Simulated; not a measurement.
# C₂H₄AlBr: a spread of methods and bases

Aim: run C₂H₄AlBr under a spread of inputs, and see what each costs and gives.

Program: an electronic-structure code, Gaussian basis. Level of theory: the settings change from run to run. These are calculated values, not measurements.

**1. The geometry**

The geometry comes from an earlier relaxation with PBE0-D4 in a triple-zeta def2 set; it is a stationary point, not always the lowest conformer.

SMILES `[Br][Al]1[CH2][CH2]1`, 8 atoms, charge 0, spin multiplicity 1.

Atoms are counted from 1 here; the program's logs count them from 0.

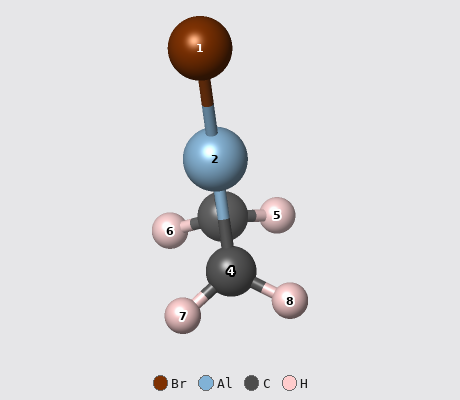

The geometry (bromine brown, aluminium light blue, carbon dark grey, hydrogen pink); atoms are numbered from 1 in the order of the file.

**2. B3LYP/def2-TZVPD**

Options: D3(BJ) dispersion, high accuracy.

Input file in.yaml:

```yaml
crystal:
  periodic: [false, false, false]
  atoms:
    - {symbol: Br, position_ang: [-0.780444, -0.669524, 3.292088]}
    - {symbol: Al, position_ang: [-0.268052, -0.241293, 1.158687]}
    - {symbol: C, position_ang: [0.485569, 0.769913, -0.247662]}
    - {symbol: C, position_ang: [-0.239253, -0.597523, -0.696180]}
    - {symbol: H, position_ang: [1.556016, 0.792225, -0.445067]}
    - {symbol: H, position_ang: [0.018314, 1.671815, -0.639460]}
    - {symbol: H, position_ang: [-1.109344, -0.452047, -1.334224]}
    - {symbol: H, position_ang: [0.429393, -1.330765, -1.143981]}
basis:
  gaussian: {orbitals: def2-TZVPD}
hamiltonian: {xc: {name: B3LYP}, dispersion: d3bj}
accuracy: high
```

Started as:

```bash
$ dft run in.yaml --threads 2 --pin off --events-out ev --progress --plain --max-ram 4352MiB
```

Log:

```text
Functional definition: B3LYP
  name "B3LYP"
  cite "Stephens, Devlin, Chabalowski & Frisch, J. Phys. Chem. 98, 11623 (1994) doi:10.1021/j100096a001"
  cite "Becke, Phys. Rev. A 38, 3098 (1988) doi:10.1103/PhysRevA.38.3098"
  cite "Lee, Yang & Parr, Phys. Rev. B 37, 785 (1988) doi:10.1103/PhysRevB.37.785"
  cite "Vosko, Wilk & Nusair, Can. J. Phys. 58, 1200 (1980) doi:10.1139/p80-159"
  parameter a0 = 0.2
  parameter ax = 0.72
  parameter ac = 0.81
  exchange = (1 - a0 - ax)*slater_x + ax*b88_x + a0*exact_x
  correlation = (1 - ac)*vwn_rpa_c + ac*lyp_c
3237 factors; integrals over basis functions are off by at most 4.2e-9 eV
mean field evaluation 1: about -78771.9137 eV, gradient 7.2e1 eV
mean field evaluation 2: about -78725.4575 eV, gradient 1.3e2 eV
mean field evaluation 4: about -78784.8080 eV, gradient 1.0e1 eV
mean field evaluation 8: about -78785.0842 eV, gradient 8.0e-1 eV
mean field evaluation 16: about -78785.0861 eV, gradient 4.2e-5 eV
mean field -78785.08614521 eV, -2895.2985133870 hartree, gradient 2.9e-8 eV, S^2 0.000000; 0 other end points of the search recorded, 0 dependent functions left out
reference -78785.08619063 eV, -2895.2985150563 hartree; 32, 32 occupied and 178, 178 virtual orbitals, 3237 factors
Total energy: -78785.37506925 eV, -2895.3091311498 hartree
```

It took 20 s on 2 threads of Arm Neoverse V1, shared host; peak memory 1.2 GiB.

**3. BLYP/pcseg-2**

Set apart from the defaults: multiplicity 3.

Changes to in.yaml since step 2:

```diff
@@ -12,4 +12,5 @@
 basis:
-  gaussian: {orbitals: def2-TZVPD}
-hamiltonian: {xc: {name: B3LYP}, dispersion: d3bj}
-accuracy: high
+  gaussian: {orbitals: pcseg-2}
+magnetization: {spin_polarized: true, initial_magnetization: 2}
+hamiltonian: {xc: {name: BLYP}}
+output: {forces: true}
```

Same command.

Log:

```text
Functional definition: BLYP
  name "BLYP"
  cite "Becke, Phys. Rev. A 38, 3098 (1988) doi:10.1103/PhysRevA.38.3098"
  cite "Lee, Yang & Parr, Phys. Rev. B 37, 785 (1988) doi:10.1103/PhysRevB.37.785"
  parameter beta = 0.0042
  parameter a = 0.04918
  parameter b = 0.132
  parameter c = 0.2533
  parameter d = 0.349
  exchange = b88_x(beta = beta)
  correlation = lyp_c(a = a, b = b, c = c, d = d)
1157 factors; their error is unknown
mean field evaluation 1: about -78754.8957 eV, gradient 6.7e1 eV
mean field evaluation 2: about -78503.1271 eV, gradient 1.6e2 eV
mean field evaluation 4: about -78779.9076 eV, gradient 1.7e1 eV
mean field evaluation 8: about -78781.9640 eV, gradient 1.3e0 eV
mean field evaluation 16: about -78781.9080 eV, gradient 1.0e-3 eV
mean field evaluation 32: about -78775.3852 eV, gradient 2.0e1 eV
mean field -78781.90803333 eV, -2895.1817199297 hartree, gradient 1.3e-5 eV, S^2 2.003576; 5 other end points of the search recorded, 0 dependent functions left out
the calculation of the forces begins
reference -78781.90840576 eV, -2895.1817336164 hartree; 33, 31 occupied and 160, 162 virtual orbitals, 1157 factors
Total energy: -78781.90840576 eV, -2895.1817336164 hartree
Atom 0 at    -0.780444    -0.669524     3.292088 Å, force    -0.465535    -0.386098     1.929063 eV/Å
Atom 1 at    -0.268052    -0.241293     1.158687 Å, force    -0.837130    -0.709684     3.517061 eV/Å
Atom 2 at     0.485569     0.769913    -0.247662 Å, force    -0.058781    -1.067070    -4.373145 eV/Å
Atom 3 at    -0.239253    -0.597523    -0.696180 Å, force     1.867366     2.584951    -3.177397 eV/Å
Atom 4 at     1.556016     0.792225    -0.445067 Å, force     0.254824    -0.263270     0.585926 eV/Å
Atom 5 at     0.018314     1.671815    -0.639460 Å, force    -0.461352     0.145380     0.496216 eV/Å
Atom 6 at    -1.109344    -0.452047    -1.334224 Å, force    -0.507191     0.052898     0.465083 eV/Å
Atom 7 at     0.429393    -1.330765    -1.143981 Å, force     0.207798    -0.357107     0.557193 eV/Å
Dipole moment:     0.171750     0.144716    -0.718789 e Å
```

Run time: 17 s. Hardware: 2 threads of Arm Neoverse V1, shared host; peak memory 0.51 GiB.

Largest force 4.502 eV/Å, dipole 3.62 D, ⟨S²⟩ 2.004.

**4. revPBE0/def2-SVP**

Options: charge +1, multiplicity 2, a grid of angular degree 23, D3(BJ) dispersion.

Changes to in.yaml since step 3:

```diff
@@ -12,5 +12,6 @@
 basis:
-  gaussian: {orbitals: pcseg-2}
-magnetization: {spin_polarized: true, initial_magnetization: 2}
-hamiltonian: {xc: {name: BLYP}}
+  gaussian: {orbitals: def2-SVP, final_grid: {core_spheres: 8, valence_spheres: 7, degree: 23}}
+total_charge: 1
+magnetization: {spin_polarized: true, initial_magnetization: 1}
+hamiltonian: {xc: {name: revPBE0}, dispersion: d3bj}
 output: {forces: true}
```

Same command.

Log:

```text
Functional definition: revPBE0
  name "revPBE0"
  cite "Zhang & Yang, Phys. Rev. Lett. 80, 890 (1998) doi:10.1103/PhysRevLett.80.890"
  cite "Adamo & Barone, J. Chem. Phys. 110, 6158 (1999) doi:10.1063/1.478522"
  cite "Perdew, Burke & Ernzerhof, Phys. Rev. Lett. 77, 3865 (1996) doi:10.1103/PhysRevLett.77.3865"
  parameter a = 0.25
  parameter kappa = 1.245
  parameter beta = 0.06672455060314922
  exchange = (1 - a)*pbe_x(kappa = kappa, mu = beta*pi^2/3) + a*exact_x
  correlation = pbe_c(beta = beta)
968 factors; integrals over basis functions are off by at most 1.1e-3 eV
mean field evaluation 1: about -78735.6681 eV, gradient 5.3e1 eV
mean field evaluation 2: about -78656.7513 eV, gradient 1.1e2 eV
mean field evaluation 4: about -78754.8804 eV, gradient 6.6e0 eV
mean field evaluation 8: about -78755.3359 eV, gradient 9.8e-1 eV
mean field evaluation 16: about -78755.3461 eV, gradient 1.2e-3 eV
mean field -78755.34612933 eV, -2894.2055879621 hartree, gradient 7.0e-5 eV, S^2 0.755124; 0 other end points of the search recorded, 0 dependent functions left out
the calculation of the forces begins
reference -78755.34615681 eV, -2894.2055889719 hartree; 32, 31 occupied and 66, 67 virtual orbitals, 968 factors
Total energy: -78755.68064191 eV, -2894.2178810726 hartree
Atom 0 at    -0.780444    -0.669524     3.292088 Å, force     0.232713     0.194368    -0.968508 eV/Å
Atom 1 at    -0.268052    -0.241293     1.158687 Å, force    -0.991376    -0.829233     4.130440 eV/Å
Atom 2 at     0.485569     0.769913    -0.247662 Å, force    -0.653058    -1.886054    -3.343667 eV/Å
Atom 3 at    -0.239253    -0.597523    -0.696180 Å, force     1.880476     2.913329    -1.772017 eV/Å
Atom 4 at     1.556016     0.792225    -0.445067 Å, force     0.579827    -0.223935     0.629782 eV/Å
Atom 5 at     0.018314     1.671815    -0.639460 Å, force    -0.594998     0.447539     0.484083 eV/Å
Atom 6 at    -1.109344    -0.452047    -1.334224 Å, force    -0.813920     0.027929     0.345982 eV/Å
Atom 7 at     0.429393    -1.330765    -1.143981 Å, force     0.360336    -0.643942     0.493905 eV/Å
Dipole moment:     0.337854     0.282387    -1.406817 e Å
```

Wall time 2.6 s (2 threads of Arm Neoverse V1, shared host).

Largest force 4.328 eV/Å, ⟨S²⟩ 0.755.

**5. wB97X-V/aug-cc-pVTZ**

Changes to in.yaml since step 4:

```diff
@@ -12,6 +12,4 @@
 basis:
-  gaussian: {orbitals: def2-SVP, final_grid: {core_spheres: 8, valence_spheres: 7, degree: 23}}
-total_charge: 1
-magnetization: {spin_polarized: true, initial_magnetization: 1}
-hamiltonian: {xc: {name: revPBE0}, dispersion: d3bj}
+  gaussian: {orbitals: aug-cc-pVTZ}
+hamiltonian: {xc: {name: wB97X-V}}
 output: {forces: true}
```

Launched as before.

Log:

```text
Functional definition: wB97X-V
  name "wB97X-V"
  cite "Mardirossian & Head-Gordon, Phys. Chem. Chem. Phys. 16, 9904 (2014) doi:10.1039/C3CP54374A"
  cite "Becke, J. Chem. Phys. 107, 8554 (1997) doi:10.1063/1.475007"
  cite "Vydrov & Van Voorhis, J. Chem. Phys. 133, 244103 (2010) doi:10.1063/1.3521275"
  parameter omega = 0.3/bohr
  parameter cx = 0.167
  parameter cx1 = 0.603
  parameter cx2 = 1.194
  parameter css0 = 0.556
  parameter css1 = -0.257
  parameter cos0 = 1.219
  parameter cos1 = -1.850
  parameter b = 6.0
  parameter c = 0.01
  exchange = spin_sum(e_x_unif_sr(omega)*poly(b97_u_x, 1 - cx, cx1, cx2)) + cx*exact_x_sr(omega) + exact_x_lr(omega)
  correlation = spin_sum(e_c_pw_same_spin*poly(b97_u_same, css0, css1))
      + integral(e_c_pw_opposite_spin*poly(b97_u_opposite, cos0, cos1)) + vv10(b, c)
1464 factors; their error is unknown
504 factors; integrals over basis functions are off by at most 2.2e-5 eV
mean field evaluation 1: about -78769.2775 eV, gradient 5.4e1 eV
mean field evaluation 2: about -78770.2809 eV, gradient 5.0e1 eV
mean field evaluation 4: about -78776.6172 eV, gradient 1.3e0 eV
mean field evaluation 8: about -78776.7545 eV, gradient 5.1e-2 eV
mean field evaluation 16: about -78776.7545 eV, gradient 2.2e-5 eV
mean field -78776.75447840 eV, -2894.9923302791 hartree, gradient 2.2e-5 eV, S^2 0.000000; 0 other end points of the search recorded, 0 dependent functions left out
the calculation of the forces begins
reference -78776.75447528 eV, -2894.9923301644 hartree; 32, 32 occupied and 261, 261 virtual orbitals, 1464 factors
Total energy: -78776.75447528 eV, -2894.9923301644 hartree
Atom 0 at    -0.780444    -0.669524     3.292088 Å, force    -0.001810    -0.001668     0.008117 eV/Å
Atom 1 at    -0.268052    -0.241293     1.158687 Å, force    -0.022674    -0.018755     0.094072 eV/Å
Atom 2 at     0.485569     0.769913    -0.247662 Å, force     0.071643     0.129121     0.016409 eV/Å
Atom 3 at    -0.239253    -0.597523    -0.696180 Å, force    -0.059918    -0.119477    -0.065017 eV/Å
Atom 4 at     1.556016     0.792225    -0.445067 Å, force     0.005473    -0.007592    -0.015179 eV/Å
Atom 5 at     0.018314     1.671815    -0.639460 Å, force    -0.006468    -0.000920    -0.016048 eV/Å
Atom 6 at    -1.109344    -0.452047    -1.334224 Å, force     0.001130     0.013134    -0.012366 eV/Å
Atom 7 at     0.429393    -1.330765    -1.143981 Å, force     0.012625     0.006156    -0.009988 eV/Å
Dipole moment:     0.006356     0.005171    -0.026025 e Å
```

Run time: 29 s. Hardware: 2 threads of Arm Neoverse V1, shared host; peak memory 1.4 GiB.

Largest force 0.149 eV/Å, dipole 0.13 D.

**6. B3LYP/def2-mTZVPP**

Options: multiplicity 3, finite nuclei, relativity set to none.

Changes to in.yaml since step 5:

```diff
@@ -12,4 +12,5 @@
 basis:
-  gaussian: {orbitals: aug-cc-pVTZ}
-hamiltonian: {xc: {name: wB97X-V}}
+  gaussian: {orbitals: def2-mTZVPP, nuclear_model: gaussian}
+magnetization: {spin_polarized: true, initial_magnetization: 2}
+hamiltonian: {xc: {name: B3LYP}, pseudopotentials: {relativity: none}}
 output: {forces: true}
```

The command is unchanged.

Log:

```text
Functional definition: B3LYP
  name "B3LYP"
  cite "Stephens, Devlin, Chabalowski & Frisch, J. Phys. Chem. 98, 11623 (1994) doi:10.1021/j100096a001"
  cite "Becke, Phys. Rev. A 38, 3098 (1988) doi:10.1103/PhysRevA.38.3098"
  cite "Lee, Yang & Parr, Phys. Rev. B 37, 785 (1988) doi:10.1103/PhysRevB.37.785"
  cite "Vosko, Wilk & Nusair, Can. J. Phys. 58, 1200 (1980) doi:10.1139/p80-159"
  parameter a0 = 0.2
  parameter ax = 0.72
  parameter ac = 0.81
  exchange = (1 - a0 - ax)*slater_x + ax*b88_x + a0*exact_x
  correlation = (1 - ac)*vwn_rpa_c + ac*lyp_c
1059 factors; integrals over basis functions are off by at most 9.3e-4 eV
mean field evaluation 1: about -78763.2754 eV, gradient 5.3e1 eV
mean field evaluation 2: about -78672.8278 eV, gradient 1.1e2 eV
mean field evaluation 4: about -78780.7921 eV, gradient 5.8e0 eV
mean field evaluation 8: about -78781.1297 eV, gradient 7.9e-1 eV
mean field evaluation 16: about -78781.1356 eV, gradient 2.8e-3 eV
mean field evaluation 32: about -78780.8547 eV, gradient 3.5e0 eV
mean field -78781.13561944 eV, -2895.1533342426 hartree, gradient 1.0e-5 eV, S^2 2.004454; 5 other end points of the search recorded, 0 dependent functions left out
the calculation of the forces begins
reference -78781.13586781 eV, -2895.1533433704 hartree; 33, 31 occupied and 83, 85 virtual orbitals, 1059 factors
Total energy: -78781.13586781 eV, -2895.1533433704 hartree
Atom 0 at    -0.780444    -0.669524     3.292088 Å, force    -0.466423    -0.385850     1.929699 eV/Å
Atom 1 at    -0.268052    -0.241293     1.158687 Å, force    -0.905435    -0.769660     3.810295 eV/Å
Atom 2 at     0.485569     0.769913    -0.247662 Å, force    -0.151987    -1.331286    -4.836300 eV/Å
Atom 3 at    -0.239253    -0.597523    -0.696180 Å, force     2.128731     2.991726    -3.420625 eV/Å
Atom 4 at     1.556016     0.792225    -0.445067 Å, force     0.121032    -0.288382     0.661999 eV/Å
Atom 5 at     0.018314     1.671815    -0.639460 Å, force    -0.431743     0.026719     0.592734 eV/Å
Atom 6 at    -1.109344    -0.452047    -1.334224 Å, force    -0.422709     0.036810     0.594887 eV/Å
Atom 7 at     0.429393    -1.330765    -1.143981 Å, force     0.128536    -0.280077     0.667312 eV/Å
Dipole moment:     0.203301     0.171692    -0.852024 e Å
```

Run time: 11 s. Hardware: 2 threads of Arm Neoverse V1, shared host.

Largest force 5.018 eV/Å, dipole 4.29 D, ⟨S²⟩ 2.004.

(Continued in part 2 of 2.)
